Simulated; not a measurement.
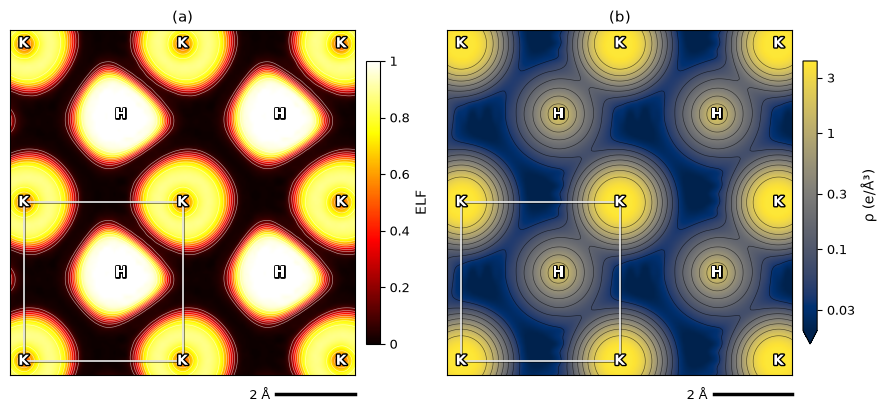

The picture shows: KMgH3. (a) electron localisation function; (b) valence charge density (pseudo) on the (010) plane of the conventional cell.

Space group Pm; changed on purpose from its base cell (atom 1 (K) moved by (-0.450, -0.225) A along x and y); not relaxed (largest force 1.4 eV/Å).

Method: DFT r2SCAN, scalar-relativistic, plane waves, PAW.

Core electrons are frozen (PAW), and the valence fields are smoothed inside the atomic spheres.

Q: Read the bonding off the picture.

A:
- Atoms in the plane: K and H.
- K–H (2.37 Å): the density is about 0.2 e/Å³ at the midpoint; the ELF climbs to about 1 towards the hydrogen (a hydride-like H with a filled shell, bound largely ionically).
- K–H (2.73 Å): the density is about 0.09 e/Å³ at the midpoint; the ELF climbs to about 1 towards the hydrogen (a hydride-like H with a filled shell, bound largely ionically).
- Between the atoms the lowest density in this plane is 0.02 e/Å³.
- The features right at K lie inside the PAW spheres, where the map follows smoothed inner orbitals and isn't to be read closely.

Q: Metal or insulator at this level of theory?

A: It is gapped, with a Kohn–Sham gap of 3.0 eV on the k-point mesh (the band edges may lie off the mesh, which would make the gap smaller).

Cost: the r2SCAN single point behind this (5 atoms in its input) needed 27 s on one thread of Arm Neoverse V1, with a peak memory of 0.47 GiB. Command: `dft run input.yaml --threads 1 --pin off --max-ram 2560MiB --backend cpu --events-out ev --progress --plain --runs-dir out`. The host was shared with other jobs. The program was a development build.
